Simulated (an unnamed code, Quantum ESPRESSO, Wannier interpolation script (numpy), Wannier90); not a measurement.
# CrO2 in the unnamed code and in Quantum ESPRESSO with Wannier90, part 2 of 2

Aim: run one cell of CrO2 through two programs and see how far the Hall conductivities agree.

unnamed code, and Quantum ESPRESSO with Wannier90; PBE, plane waves, spinors with spin–orbit coupling; Wannier interpolation.

So far. Step 4 (Sums over the zone): On the meshes from coarse to fine the spin Hall component z:xy at 300 K reads -11, -11 and -11 (hbar/e) S/cm. The value is small. Step 5 (Self-consistent run, Quantum ESPRESSO): The run ends ferromagnetic, in the typed pattern.

**8. Wannier90**

Level of this step: PBE plane-wave DFT on spinors with spin-orbit coupling, PseudoDojo norm-conserving fully relativistic potentials; Wannier functions (Wannier90).

The subspace is chosen for smoothness across the zone with the frozen states kept; with no localisation steps the functions are the projections of the trial orbitals on that subspace.

w.win

```
num_wann = 56
num_bands = 86
exclude_bands = 1-16
dis_win_max = 36.06
dis_froz_max = 12.86
dis_num_iter = 40
dis_conv_tol = 1e-7
dis_mix_ratio = 0.8
num_iter = 0
conv_tol = 1e-6
conv_window = 4
num_print_cycles = 50
guiding_centres = true
spinors = true
spn_formatted = true
write_u_matrices = true
begin projections
f=0.000000,0.000000,0.000000:s;d
f=0.500000,0.500000,0.500000:s;d
f=0.301000,0.301000,0.000000:s;p
f=0.199000,0.801000,0.500000:s;p
f=0.699000,0.699000,0.000000:s;p
f=0.801000,0.199000,0.500000:s;p
end projections
begin unit_cell_cart
ang
 4.42100000 0.00000000 0.00000000
 0.00000000 4.42100000 0.00000000
 0.00000000 0.00000000 2.91700000
end unit_cell_cart
begin atoms_frac
Cr 0.00000000 0.00000000 0.00000000
Cr 0.50000000 0.50000000 0.50000000
O 0.30100000 0.30100000 0.00000000
O 0.19900000 0.80100000 0.50000000
O 0.69900000 0.69900000 0.00000000
O 0.80100000 0.19900000 0.50000000
end atoms_frac
mp_grid = 3 3 4
begin kpoints
 0.0000000000 0.0000000000 0.0000000000
 0.0000000000 0.0000000000 0.2500000000
 0.0000000000 0.0000000000 0.5000000000
 ... (the rest of the uniform mesh)
end kpoints
```

The run is started by

```bash
$ OMP_NUM_THREADS=1 mpirun -n 8 wannier90.x w > wannier90.out
```

The log of the run:

```text
[excerpt: banners, tables of k-points and intermediate centres left out]
                                    SYSTEM
                                    ------
                              Lattice Vectors (Ang)
                    a_1     4.421000   0.000000   0.000000
                    a_2     0.000000   4.421000   0.000000
                    a_3     0.000000   0.000000   2.917000
                   Unit Cell Volume:      57.01347  (Ang^3)
                        Reciprocal-Space Vectors (Ang^-1)
                    b_1     1.421214   0.000000   0.000000
[...]
 All done: wannier90 exiting
```

Numbers from this step:

| Quantity | Value |
| --- | --- |
| gauge-invariant spread | 28.64 Å² |
| diagonal spread | 0.001562 Å² |
| off-diagonal spread | 8.998 Å² |
| total spread | 37.64 Å² |

Interpolated by postw90 (geninterp) along a path through the zone, the model misses the run's bands near the Fermi energy by 2.3 meV r.m.s. (20 meV at most).

**9. Berry-phase sums**

The same sums are made on Wannier90's model.

A script takes Wannier90's subspace and gauge as they are, with no iterations of its own, and reads the exact spin matrices. Pairs of states closer than 0.02 eV are damped in the spin and orbital sums (the key broadening serves the optics alone). Meshes are rounded to multiples of the Wannier mesh, and the results are averaged over the point group, which imposes its zeros and equalities. Vectors are given as (σ_yz, σ_zx, σ_xy). The axis is that of the majority spin, which the programs print as a positive magnetization (up less down electrons); the magnetic moment of electrons points against their spin, so papers that count along it give the other sign.

berry.in

```
seed = w
model = wannier90
reduce_mesh = true
fermi_energy = 10.85599
temperature = 300
threads = 8
electrons = 36
moments = -0.000 -0.000 1.752  -0.000 0.000 1.752  0.000 0.000 -0.081  -0.000 0.000 -0.081  0.000 0.000 -0.081  -0.000 -0.000 -0.081
meshes = 24 24 32  48 48 64  75 75 100
outer_window = -9.13 36.06
frozen_window = -9.13 12.86
broadening = 0.05
plane = -0.5 -0.5 -0.0  1 0 0  0 1 0
plane_points = 61
node_window = 0.2
node_mesh = 10
```

The run is started by

```bash
$ python berry.py berry.in
```

The log of the run:

```text
Wannier interpolation of Berry-phase quantities

 bands 86, functions 56, k-points 36 (3 3 4), neighbours 6
 states in the outer window: 80 to 85; frozen: 40 to 44
 subspace: Omega_I = 28.6417 A^2 [...]; least singular value of the projections 2.45e-01; [...]; share on the trial orbitals 0.9933
 total spread 37.6412 A^2
   n      centre (A)                     spread (A^2)
   1    0.0000    0.0000    0.0000     1.9101
   2    0.0000    0.0000    0.0000     1.9925
   3    0.0000    0.0000    0.0000     0.5314
   4    0.0000    0.0000    0.0000     0.5650
   5    0.0000    0.0000    0.0000     0.5163
   6    0.0000    0.0000    0.0000     0.5357
[...]
sums are averaged over 16 operations of the point group (8 with time reversal)
 Fermi level of the model for 36 electrons at 300 K: 10.8378 eV (-18 meV from the typed one)
 model ready after 11 s

 anomalous Hall conductivity at the Fermi level (S/cm)
   mesh            T = 0: yz          zx          xy    |  T: yz          zx          xy       seconds   points summed
   24   24   32          0.0         0.0        17.6  |         0.0         0.0        23.2      20.3     18432
   48   48   64          0.0         0.0        18.8  |         0.0         0.0        25.0      16.1     14580
   75   75  100          0.0         0.0        19.8  |         0.0         0.0        26.1      48.1     42588
 mesh 24 24 32: spin Hall z:xy x:yz y:zx      -9.7      -0.5      -2.6; orbital    -524.7    -421.2    -386.0; Nernst   0.000   0.000   0.137
 mesh 48 48 64: spin Hall z:xy x:yz y:zx     -10.0      -0.5      -2.6; orbital    -517.8    -421.5    -391.7; Nernst   0.000   0.000   0.174
 mesh 75 75 100: spin Hall z:xy x:yz y:zx     -10.0      -0.5      -2.6; orbital    -521.1    -421.2    -396.2; Nernst   0.000   0.000   0.153
 largest part removed by the averaging on the shifted mesh 24 24 32 (noise of model and mesh): ahc 0, shc 0, ohc 0

 at the Fermi level, T = 300 K: states below 36.000, density of states 1.170 /eV a cell
 anomalous Nernst conductivity yz zx xy (A/(m K)):     0.000     0.000     0.153
 plasma energies xx yy zz (eV):    2.114    2.114    1.953
 spin moment of the model (muB):    0.000    0.000    3.999
 orbital moment about the atoms (muB):   0.0000   0.0000  -0.0671
 spin Hall conductivity ((hbar/e) S/cm); rows current, columns field
   x         0.0        0.0        0.0
             0.0        0.0       -0.5
             0.0        2.6        0.0
   y         0.0        0.0        0.5
             0.0        0.0        0.0
            -2.6        0.0        0.0
   z         0.0      -10.0        0.0
            10.0        0.0        0.0
             0.0        0.0        0.0
 orbital (atom-centred) Hall conductivity ((hbar/e) S/cm); rows current, columns field
   x         0.0        0.0        0.0
             0.0        0.0     -421.2
             0.0      396.2        0.0
   y         0.0        0.0      421.2
             0.0        0.0        0.0
          -396.2        0.0        0.0
   z         0.0     -521.1        0.0
           521.1        0.0        0.0
             0.0        0.0        0.0
[...]
curvature map on 61 x 61 points: largest |Omega| x y z (A^2)        0.0        0.0        0.1

 touching points of neighbouring bands within 0.2 eV: 15 found (7 s; the search isn't exhaustive)
    k (fractional)              lower band  E-EF (eV)  Chern number
  -0.3231  -0.3231  -0.3920       36       0.046 line or unresolved
   0.0256   0.5000   0.1264       35      -0.130 line or unresolved
   0.5000   0.0144   0.1252       35      -0.129 line or unresolved
   0.0419   0.5000  -0.1292       35      -0.135 line or unresolved
   0.5000   0.0649  -0.1332       35      -0.148 line or unresolved
   0.3209   0.3209  -0.3915       36       0.048 line or unresolved
  -0.5000  -0.5000   0.4084       36      -0.053 line or unresolved
   0.4957   0.4999  -0.4673       37       0.012 line or unresolved
  -0.4997   0.4985  -0.5000       35      -0.171 line or unresolved
  -0.3231  -0.3231   0.3920       36       0.046 line or unresolved
   0.5000   0.5000  -0.4084       36      -0.053 line or unresolved
   0.3231   0.3231   0.3920       36       0.046 line or unresolved
   0.0238  -0.0001   0.5000       35       0.049 line or unresolved
   0.3231  -0.3231  -0.3920       36       0.045 line or unresolved
  -0.3231   0.3231  -0.3920       36       0.045 line or unresolved

 done after 114 s
```

It took 1.9 min on 8 threads; peak memory 0.59 GiB; 12 min of CPU time.

The model follows the run's bands within 1.5 eV of the Fermi energy to 2.3 meV r.m.s. and 20 meV at worst, inside the 50 and 400 meV that were set as limits.

On the meshes from coarse to fine the Hall conductivity along the spin axis at 300 K reads 23, 25 and 26 S/cm. The value is small, and the last step changes it by about 1.

On the meshes from coarse to fine the spin Hall component z:xy at 300 K reads -10, -10 and -10 (hbar/e) S/cm. The value is small.

**10. The two chains compared**

Potentials: norm-conserving in the unnamed code, norm-conserving in Quantum ESPRESSO (the same PseudoDojo files). Cutoffs 900 and 966 eV, self-consistent meshes 4×4×6 and 4×4×6, smearing 0.05 and 0.05 eV.

| quantity | unnamed code | Quantum ESPRESSO |
| --- | --- | --- |
| Hall conductivity along the spin axis (S/cm) | 29 | 26 |
| spin Hall conductivity ((hbar/e) S/cm) | -11 | -10 |
| miss along the path near the Fermi energy, r.m.s. (eV) | 0.003498 | 0.0023 |

The runs together. Table of anomalous Hall conductivity by shift of the Fermi energy, zero at the neutral filling:

| shift of the Fermi energy (eV) | unnamed code (S/cm) | Quantum ESPRESSO (S/cm) |
| --- | --- | --- |
| -1.50 | 67.6 | 74.7 |
| -1.25 | 5.8 | -3.9 |
| -1.00 | -30.6 | -27.6 |
| -0.75 | -182 | -192 |
| -0.50 | 700 | 701 |
| -0.25 | 369 | 374 |
| 0.00 | 28.7 | 26.1 |
| 0.25 | 13.9 | 11.6 |
| 0.50 | 11.6 | 12.5 |
| 0.75 | -1.7 | 1.7 |
| 1.00 | 2.3 | 2.2 |
| 1.25 | -23.2 | -23.3 |
| 1.50 | -61.4 | -61.2 |

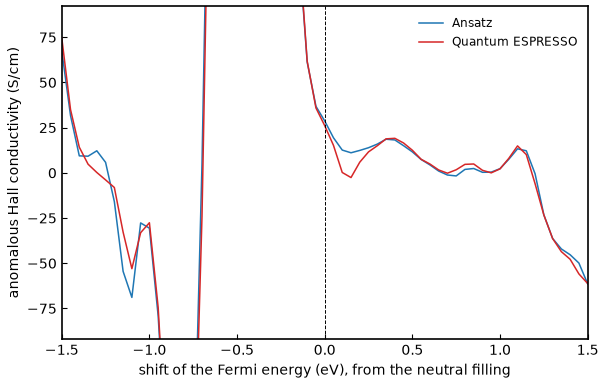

Anomalous Hall conductivity against shift of the Fermi energy.

**11. What came out**

```json
{
  "Hall conductivity along the spin axis, the unnamed code": "29 S/cm",
  "Hall conductivity along the spin axis, Quantum ESPRESSO": "26 S/cm",
  "spin Hall conductivity, the unnamed code": "-11 (hbar/e) S/cm",
  "spin Hall conductivity, Quantum ESPRESSO": "-10 (hbar/e) S/cm"
}
```

At the Fermi energy the Hall values are small in both programs, 29 and 26. At the Fermi energy the spin Hall values are small in both programs, -11 and -10. A shift of the Fermi energy by ±0.1 eV moves the largest component of the unnamed-code model between 12.6 and 61.3 S/cm, so doping, disorder or another functional can change it much. Over the scan the two curves (xy) lie furthest apart at a shift of -0.70 eV (4.9 against -24.1), which is 4.1 % of the larger curve's peak. Both models are summed by one script on like meshes, so this tests the states and the Wannier functions, not the sum. The spin operators differ too: projected for the unnamed code, exact for Quantum ESPRESSO. postw90, at 0 K, on coarse meshes and at the typed Fermi energy, gives a Hall vector of (0, 0, 17) S/cm on 18×18×24 and a spin Hall component z:xy of -6.2 on 18×18×24; sums at 0 K on such meshes scatter, so these are rough checks. The self-consistent runs give net moments of 4.00 and 4.00 μB a cell. In the results only the spin Hall component with the spin along the moments is given; where spin–orbit splittings are small, it also hangs on the damping of close pairs (0.02 eV here). Only the intrinsic part is computed; wherever there are carriers, scattering adds side-jump and skew parts of either sign. The typed magnetic state was kept; it was not shown to be the lowest, and a real sample may order otherwise. Without a Hubbard U, semilocal functionals describe the d shells of such compounds poorly.

[Logs and program files are shortened in this print: banners, set-up blocks, solver, clock and traceback lines can be left out without a mark of their own.]

[Logs are printed without paths, hosts, clocks, repeated set-up lines and the standing remarks that a program may print on its own settings, such as how far it seeks lower states.]

[Hosts, paths, dates, database ids (printed as entryN), source tags and the programs' standing remarks are cut or masked in the printed files.]

[Where a cell is said to come from a database of computed structures, the database is the Materials Project.]

[Lattice constants of own cells that a recipe calls measured were typed without a cited source.]

[This study's Quantum ESPRESSO runs used version 7.5.]
